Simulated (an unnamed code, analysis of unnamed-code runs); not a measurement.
**Vibrations at F_i in Ba2ZnF6 (I4/mmm)**

Aim: the vibrational modes that F_i brings to Ba2ZnF6 (I4/mmm) at charge −1. Model: a cell of 54 host atoms with 1 F put in, relaxed beforehand.

Method: plane-wave PAW DFT, PBEsol; finite-displacement force constants among the atoms nearest to a defect, the others at rest; PAW set soft_1, in the unnamed code.

### 1. The structure

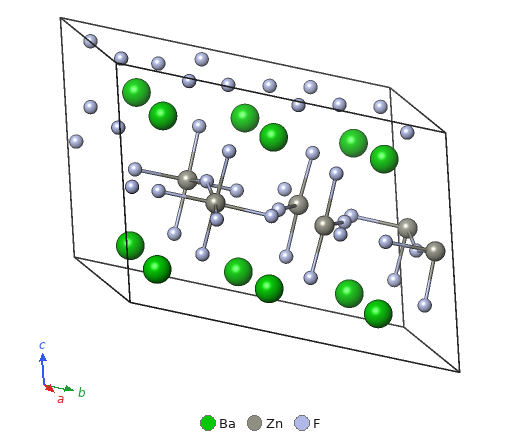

Start, viewed slightly off an axis; barium green, zinc grey, fluorine light blue. Some periodic images of atoms are drawn too.

The cell holds 55 atoms: 12 Ba, 6 Zn and 37 F. Its edges and angles: a = 8.216 Å, b = 12.323 Å, c = 8.441 Å, α = 104.1°, β = 104.1°, γ = 90.0°. It derives from Ba2ZnF6 (space group I4/mmm). Nearest the centre at fractional (0.011, 0.674, 0.043): F55 at 0.90 Å, F18 at 2.00 Å, Ba20 at 2.11 Å, F24 at 2.49 Å, F51 at 2.56 Å, Zn48 at 2.76 Å, Zn21 at 2.76 Å, Ba37 at 2.84 Å. The cell carries charge −1.

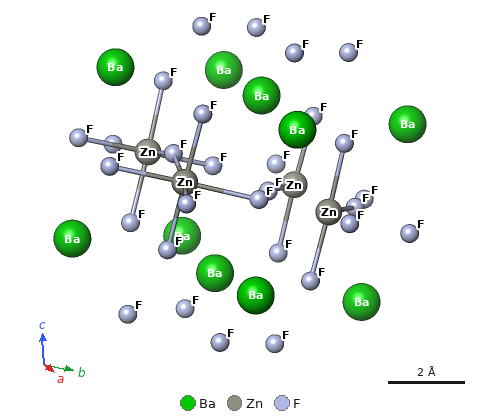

The atoms within 5 Å of the centre. Bonds to atoms that aren't drawn are left out.

The cell's shortest repeat is 8.2 Å. The defect is built on the structure that the defect-free cell relaxes to from random displacements, which lies below the symmetric one at these k-points.

### 2. Vibrational modes, charge −1

Displacing only the atoms next to the defect is far cheaper than the whole cell and serves for modes that stay there; each atom costs up to six self-consistent solves.

The 13 atoms nearest to the defect's starting centre are displaced in turn, the others stay at rest.

Contents of phon.qm1/input.yaml:

```yaml
crystal:
  lattice:
    - [0.0, -8.21559587, 0.0]
    - [12.32339381, 0.0, 0.0]
    - [-2.05389897, 2.05389897, 7.92570126]
  atoms:
    - { symbol: Ba, position: [0.4303194756, 0.27613951619, 0.69530378647] }
    - { symbol: Ba, position: [0.08247216538, 0.05017995397, 0.31632522328] }
    - { symbol: Zn, position: [0.25005509816, 0.16333111917, -0.0039459798] }
    - { symbol: F, position: [0.28214435954, 0.20602807243, 0.23885126831] }
    - { symbol: F, position: [0.2223422603, 0.12565913695, 0.75405508209] }
    - { symbol: F, position: [0.30708865004, 0.00352494424, -0.00025627737] }
    - { symbol: F, position: [0.12984512424, 0.25222316354, 0.51168075962] }
    - { symbol: F, position: [0.38303636008, 0.07656258409, 0.49167986026] }
    - { symbol: F, position: [-0.01043931514, 0.14765599895, -0.05440951938] }
    - { symbol: Ba, position: [0.42185810585, 0.61822549195, 0.71267281349] }
    - { symbol: Ba, position: [0.07584597868, 0.37911444942, 0.29920080007] }
    - { symbol: Zn, position: [0.24596852357, 0.49714735474, 0.0019274865] }
    - { symbol: F, position: [0.33186604289, 0.53442765031, 0.24504133957] }
    - { symbol: F, position: [0.1553103323, 0.46272031439, 0.76129202352] }
    - { symbol: F, position: [0.21144460997, 0.3303133762, -0.00276780501] }
    - { symbol: F, position: [0.12514993608, 0.57724592958, 0.49615180524] }
    - { symbol: F, position: [0.37628495608, 0.41691331712, 0.51241088411] }
    - { symbol: F, position: [0.00878825918, 0.51310949329, 0.052995475] }
    - { symbol: Ba, position: [0.43040488266, 0.94734036593, 0.70565568931] }
    - { symbol: Ba, position: [0.0789431254, 0.71482713901, 0.30855823633] }
    - { symbol: Zn, position: [0.22410206075, 0.83170939672, 0.00160095479] }
    - { symbol: F, position: [0.29082619179, 0.86655007847, 0.24148849537] }
    - { symbol: F, position: [0.1811095367, 0.78687271397, 0.76221999045] }
    - { symbol: F, position: [0.30186937264, 0.65815968089, 0.00522265863] }
    - { symbol: F, position: [0.12871629726, 0.91486066885, 0.51217495546] }
    - { symbol: F, position: [0.37687837093, 0.74852843488, 0.50929401629] }
    - { symbol: F, position: [0.00627244045, 0.92937589223, 0.0043301753] }
    - { symbol: Ba, position: [0.92286227707, 0.28058125239, 0.69961604862] }
    - { symbol: Ba, position: [0.57595977217, 0.04143069417, 0.28452956829] }
    - { symbol: Zn, position: [0.75294409924, 0.16330797183, -0.00162053525] }
    - { symbol: F, position: [0.84416591901, 0.19613883075, 0.23868840897] }
    - { symbol: F, position: [0.66699959788, 0.12750088852, 0.75529229376] }
    - { symbol: F, position: [0.69698567681, 0.00183515092, -0.00739604502] }
    - { symbol: F, position: [0.62214159683, 0.24372686384, 0.48566975392] }
    - { symbol: F, position: [0.87249915642, 0.08262750202, 0.50432506756] }
    - { symbol: F, position: [0.51057437963, 0.2005515539, 0.03305714605] }
    - { symbol: Ba, position: [0.91600782109, 0.60915005189, 0.68503857642] }
    - { symbol: Ba, position: [0.5686444204, 0.38473328139, 0.30288816321] }
    - { symbol: Zn, position: [0.74860888902, 0.49664855113, 0.00372615924] }
    - { symbol: F, position: [0.77692748855, 0.53738092854, 0.2460233136] }
    - { symbol: F, position: [0.71592319644, 0.45180107365, 0.76064606111] }
    - { symbol: F, position: [0.78812620748, 0.33082795181, 0.00767286149] }
    - { symbol: F, position: [0.61642866995, 0.58347585708, 0.50867936299] }
    - { symbol: F, position: [0.86874414629, 0.40816612157, 0.48735560783] }
    - { symbol: F, position: [0.48859544969, 0.45879073292, -0.03178494002] }
    - { symbol: Ba, position: [0.91775578542, 0.94581619201, 0.69279278017] }
    - { symbol: Ba, position: [0.5675963923, 0.71385600404, 0.29227460461] }
    - { symbol: Zn, position: [0.77203380628, 0.82880244329, 0.0017755178] }
    - { symbol: F, position: [0.83004734401, 0.87266728026, 0.24209096482] }
    - { symbol: F, position: [0.69953205947, 0.79404573293, 0.76183590001] }
    - { symbol: F, position: [0.69093224162, 0.65531933759, -0.00454109107] }
    - { symbol: F, position: [0.62147026472, 0.9118614691, 0.48932943836] }
    - { symbol: F, position: [0.87004287971, 0.74600575406, 0.49315034952] }
    - { symbol: F, position: [0.50590397538, 0.83300529785, 0.01823884327] }
    - { symbol: F, position: [-0.00755404617, 0.73146258088, -0.00502713827] }
  host:
    repeats: [1, 1, 1]
    atoms:
      - { symbol: Ba, position: [0.42395473, 0.28272228, 0.69474323] }
      - { symbol: Ba, position: [0.07714702, 0.05167193, 0.30799799] }
      # ... 52 more atoms of the perfect host
total_charge: -1
basis:
  ecutwfc: 420
  xc_grid: 2
hamiltonian:
  xc: pbesol
  pseudopotentials: { kind: paw, paw: { folder: soft_1 }, xc_functional: pbe }
kpoints:
  mp_grid: { grid: [1, 1, 1] }
scf:
  occupations: { method: fermi_dirac, width: 0.01 }
  max_iter: 80
output: {}
checkpoint:
  read: "../qm1.relax_smeared.run"
  write: "../phon.qm1.run"
  compress: false
  write_wavefunctions: false
  write_every: 100000
phonons:
  supercell: [1, 1, 1]
  displaced_sites: [11, 17, 19, 20, 21, 23, 26, 36, 38, 47, 48, 50, 54]
```

On the command line:

```sh
dft run input.yaml --threads 4 --pin off --max-ram 11304MiB --backend cpu --events-out ev --progress --plain --runs-dir out
```

Numbers of over 12 decimals in the logs are rounded to 6 here.

Output:

```text
[... repeated set-up lines and file paths are left out, and long positions are rounded to six places ...]
Engine: dft, aarch64-unknown-linux-gnu
Pseudopotentials: kind: paw
Pseudopotential: Ba, paw, valence charge 10, recommended cutoff 420 eV (normal), soft_1/Ba.paw
Pseudopotential: Zn, paw, valence charge 12, recommended cutoff 420 eV (normal), soft_1/Zn.paw
Pseudopotential: F, paw, valence charge 7, recommended cutoff 420 eV (normal), soft_1/F.paw
Functional definition: PBEsol
  exchange = pbesol_x
  correlation = pbesol_c
Crystal: 55 atoms, lattice volume = 802.430 Å³
Basis set: ecut = 420 eV, 15695 PW (Γ), exchange–correlation on 120×180×120 points (8 copies of the dense FFT grid, shifted against one another)
Bands: 281, of which v1, the nominal top of the filled ones, is band 226 counted from 1 (225 counted from 0)
Symmetry: 1 space group operations
k-points: 1
Non-local potential: Ba, projectors of the file, l = 0: 3, l = 1: 2, l = 2: 2, l = 3: 2
Non-local potential: Zn, projectors of the file, l = 0: 2, l = 1: 2, l = 2: 3, l = 3: 1
Non-local potential: F, projectors of the file, l = 0: 2, l = 1: 2, l = 2: 1
PAW form: soft (Blöchl's): semilocal exchange-correlation on the pseudo side does not see the compensation charge
PAW frozen core: Ba, regenerated for the run's functional, and the local potential with it (the file was generated under x = pbe(κ = 0.804, μ = 0.219515), c = pbe(β = 0.066725))
PAW frozen core: Zn, regenerated for the run's functional, and the local potential with it (the file was generated under x = pbe(κ = 0.804, μ = 0.219515), c = pbe(β = 0.066725))
PAW frozen core: F, regenerated for the run's functional, and the local potential with it (the file was generated under x = pbe(κ = 0.804, μ = 0.219515), c = pbe(β = 0.066725))
PAW one-centre angular grid: Ba, 194 points (default); XC on 64 Gauss nodes
PAW one-centre angular grid: Zn, 590 points (default); XC on 64 Gauss nodes
PAW one-centre angular grid: F, 110 points (default); XC on 64 Gauss nodes
Initial density: read from a saved state, or passed on in memory by an earlier SCF of this step, an earlier step, the calling program or the single point that the run made first
Initial wavefunctions: those read from a saved state, or passed on in memory by an earlier step or the calling program
Functional: x = pbesol(κ = 0.804, μ = 0.123457), c = pbesol(β = 0.046)
iter 1 solved again at ethr=1.00e-12 eV; its pass at ethr=3.10e-3 eV (dr2=3.80e-9 eV) is discarded
SCF iter   1: F=—  HF=-119727.770403 eV  |F-HF|=—  |Δ(HF+E_count)|=         —  Δρ=8.73e-7  dr2=3.79e-9  ethr=1.00e-12  ⟨swp⟩=2.0  Hψ=1010  notcnv=0
preconditioner: auto → Resta (q_TF=auto, 2.479 Å⁻¹)  ε∞=4.0  [insulator: Δε(μ)=5.101 eV  Ē_g=15.997 eV  σ=0.010 eV  W_gap=1.00  n_scr=202 (ndim 8)  ℏωp=27.9 eV  f_vac=0.007  D(μ)=0.00/eV (n_scr^D=0)  ε∞_Penn≈4.0]
SCF iter   2: F=—  HF=-119727.770403 eV  |F-HF|=—  |Δ(HF+E_count)|=   1.22e-9  Δρ=4.42e-7  dr2=1.28e-9  ethr=1.00e-12  ⟨swp⟩=2.0  Hψ=418  notcnv=0
SCF iter   3: F=—  HF=-119727.770403 eV  |F-HF|=—  |Δ(HF+E_count)|=  8.00e-10  Δρ=2.35e-7  dr2=4.54e-10  ethr=1.00e-12  ⟨swp⟩=1.0  Hψ=281  notcnv=0
SCF iter   4: F=-119727.770403 eV  HF=-119727.770403 eV  |F-HF|=5.82e-11  |Δ(HF+E_count)|=  3.78e-10  Δρ=6.99e-8  dr2=2.84e-11  ethr=1.00e-12  ⟨swp⟩=3.0  Hψ=969  notcnv=0
SCF 1 converged in 4 iterations: F = -119727.770403 eV  dr2 = 2.84e-11
[...]
SCF 2 converged in 9 iterations: F = -119727.770382 eV  dr2 = 5.45e-13
[...]
SCF 3 converged in 6 iterations: F = -119727.770387 eV  dr2 = 8.24e-13
[...]
SCF 4 converged in 9 iterations: F = -119727.770389 eV  dr2 = 1.10e-12
[...]
SCF 5 converged in 6 iterations: F = -119727.770391 eV  dr2 = 9.74e-13
[...]
SCF 6 converged in 8 iterations: F = -119727.770388 eV  dr2 = 2.23e-12
[...]
eigensolver tolerance schedule calibrated: the retry pair's looser diagonalisation under-reported the residual by θ = 0.78 (0.13/decade); [...]
[...]
eigensolver tolerance schedule calibrated: the retry pair's looser diagonalisation under-reported the residual by θ = 0.78 (0.13/decade); [...]
[...]
eigensolver tolerance schedule calibrated: the retry pair's looser diagonalisation under-reported the residual by θ = 0.75 (0.13/decade); [...]
[...]
SCF 75 converged in 6 iterations: F = -119727.770382 eV  dr2 = 8.31e-13
[...]
SCF 76 converged in 9 iterations: F = -119727.770390 eV  dr2 = 1.19e-12
[...]
SCF 77 converged in 6 iterations: F = -119727.770390 eV  dr2 = 8.86e-13
[...]
SCF 78 converged in 8 iterations: F = -119727.770387 eV  dr2 = 2.11e-12
[...]
SCF 79 converged in 6 iterations: F = -119727.770389 eV  dr2 = 8.80e-13
SCF converged after 4 iterations
Free energy (F): -119727.770403 eV
Harris-Foulkes:  -119727.770403 eV  (|F-HF|=5.82e-11)
Internal energy: -119727.770403 eV  (E = F + TS)
E sigma→0 (E₀):  -119727.770403 eV
Fermi energy:    8.149768 eV
--- Per-component energies (eV) ---
  E_band       = -844.078818
  E_kinetic    = 10122.903958
  E_local      = -37748.882152  (includes V_loc(G=0)·N_el)
  E_nonlocal   = 9353.173334
  E_hartree    = 14342.412459
  E_xc         = -5654.501646
  E_vxc        = -5498.431163  (∫ρ·V_xc dr)
  E_paw        = -79836.431080  (= ΣΔE_a)
  E_vpaw       = -5757.692031  (= ΣTr[D̂ρ^β])
  E_aug_tail   = 0.024320  (compensation charges beyond the density's cutoff)
  E_ewald      = -30314.641358
  E_core_change = 8.171764  (= ΣΔE_core)
  E_smearing   = -0.000000  (= −TS)
  E_closure    = -0.000000  (closes the sum)
  E_deformation_potential = -16.413291  (in the stress; not in F)
  Σ components = -119727.770403   (vs F -119727.770403, Δ=0.00e0)
--- Forces (eV/Å), atoms counted from 1 ---
  atom   1  Ba    -0.00068827    -0.00079679    -0.00013696
  atom   2  Ba     0.00001488     0.00032496    -0.00050349
  [... 9 atoms left out ...]
  atom  12  Zn    -0.00029392     0.00040378    -0.00038933
  [... 5 atoms left out ...]
  atom  18  F     -0.00014014    -0.00049811     0.00075640
  [... 1 atom left out ...]
  atom  20  Ba     0.00056446    -0.00055709    -0.00124352
  atom  21  Zn    -0.00071828    -0.00024336    -0.00105229
  [... 2 atoms left out ...]
  atom  24  F      0.00123294     0.00058306     0.00066202
  [... 12 atoms left out ...]
  atom  37  Ba    -0.00069006     0.00105441     0.00188964
  [... 1 atom left out ...]
  atom  39  Zn    -0.00002467     0.00034882     0.00013688
  [... 8 atoms left out ...]
  atom  48  Zn    -0.00046781    -0.00113113    -0.00084230
  [... 2 atoms left out ...]
  atom  51  F      0.00069573    -0.00021457     0.00067148
  [... 3 atoms left out ...]
  atom  55  F      0.00093548     0.00010960    -0.00035946
  max |Σ_I F_I| component: 2.36e-6 eV/Å
--- Band table (eV) ---
  k-point 0: bands = ["-18.4705", "-18.3360", "-18.3156", "-18.2402", [... 273 left out ...] "15.4852", "15.5114", "15.5687", "15.5903"]
--- Phonons: 78 displaced members + reference (amplitude 0.0025 Å, Σ member SCF iterations 570) ---
  symmetry images taken by strict's conditions (phonons.symmetry_images: auto; settled by no image being taken that strict refuses)
  force constants formed among 13 of 55 sites (Zn 11, F 17, Ba 19, Zn 20, F 21, F 23, F 26, Ba 36, Zn 38, Zn 47, F 48, F 50, F 54); the other 42 at rest. The modes move the named sites alone.
  the frequencies, the zero-point energy and the sums are of the block with the acoustic sum rule laid on its rows. Row sums over every site: 2.6e-4 eV/Å² at the most
  transpose residual: 1.6e-4 eV/Å²
  largest component of a force at the reference: 1.9e-3 eV/Å on a named site, 1.9e-3 eV/Å on a site at rest
  frequencies among the named sites at Γ of the cell (cm⁻¹): 60.27 88.18 91.95 96.50 101.73 105.52 113.15 116.17 118.27 122.09 129.53 142.20 150.27 156.51 163.34 165.47 169.53 176.22 179.29 181.48 188.60 196.27 201.54 218.86 221.85 227.80 240.99 250.68 259.48 [...]
  unstable modes among the named sites: 0
  frequencies as built, with no sum rule (cm⁻¹): 60.26 88.18 91.95 96.50 101.73 105.52 113.15 116.17 118.27 122.09 129.53 142.20 150.27 156.51 163.34 165.47 169.53 176.22 179.29 181.48 188.60 196.27 201.54 218.85 221.84 227.80 240.99 250.68 259.48 274.69 [...]
  zero-point energy: 0.504030 eV/cell   skipped modes (ω ≤ 0): 0
  not written: the harmonic force-constant file, the file of eigenvectors (these modes' are written with the force constants), the density of states and the dispersion, which are of every site
```

Wall time 5.6 min (4 threads of Arm Neoverse V2, shared host); peak memory 1.2 GiB; 21 min of CPU time.

In the SCF lines HF is the Harris–Foulkes energy and dr2 the Hartree energy of the density residual, in eV; the loop may stop once dr2 is under the threshold and the program's other checks hold. Hψ counts applications of the Hamiltonian.

Frequencies (cm⁻¹): 60, 88, 92, 96, 102, 106, 113, 116, 118, 122, 130, 142, 150, 157, 163, 165, 170, 176, 179, 181, 189, 196, 202, 219, 222, 228, 241, 251, 259, 275, 283, 288, 294, 338, 357, 367, 370, 459, 466.

The highest modes, neighbours within 0.3 cm⁻¹ together, with the atoms that hold the largest share of the mass-weighted motion:

```tsv
mode (cm⁻¹)	modes	mostly on	share
466	1	2 F atoms	0.72
459	1	2 F atoms	0.71
370	1	5 F atoms	0.91
367	1	5 F atoms	0.95
357	1	4 F atoms	0.91
338	1	4 F atoms	0.86
294	1	4 F atoms	0.76
288	1	5 F atoms	0.86
283	1	Zn12	0.69
275	1	Zn39	0.80
259	1	7 F atoms	0.84
251	1	4 F atoms	0.90
```

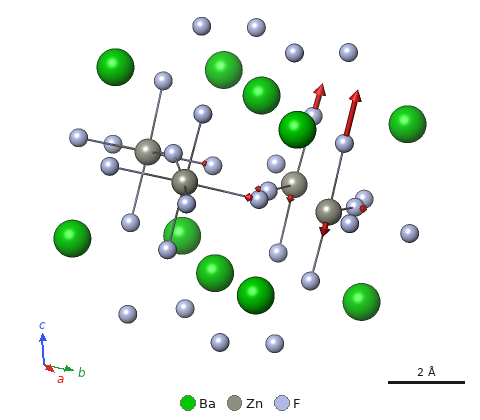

Displacements in the mode at 466 cm⁻¹; arrows are exaggerated. Bonds to atoms that aren't drawn are left out.

### 3. Results

```yaml
atoms_displaced: 13
highest_modes: 466, 459, 370, 367 cm⁻¹
highest_mode_lies_on: 2 F atoms, share 0.72
```

The highest mode among the displaced atoms lies at 466 cm⁻¹, with a share of 0.72 on 2 F atoms. In the relaxed cell the nearest neighbours of F22 are Zn21 at 1.90 Å, Ba20 at 2.80 Å and F54 at 2.84 Å. The host's own highest mode isn't part of this session. A mode that lies inside the host's spectrum is discrete here only because the far atoms are held, so locality is settled only for modes far above it, such as stretches of hydrogen. Limits: harmonic modes at zero temperature, the far atoms held, one cell of 55 atoms sampled at the zone centre, and PBEsol's own bond lengths, which move frequencies by a few per cent.

[Logs are printed without paths, hosts, clocks, repeated set-up lines and the standing remarks that a program may print on its own settings, such as how far it seeks lower states.]

[Hosts, paths, dates, database ids (printed as entryN), source tags and the programs' standing remarks are cut or masked in the printed files.]

[For some hosts the program warned that the k-mesh of the response run may be too coarse for force constants and the static dielectric constant; such warnings are not shown here.]
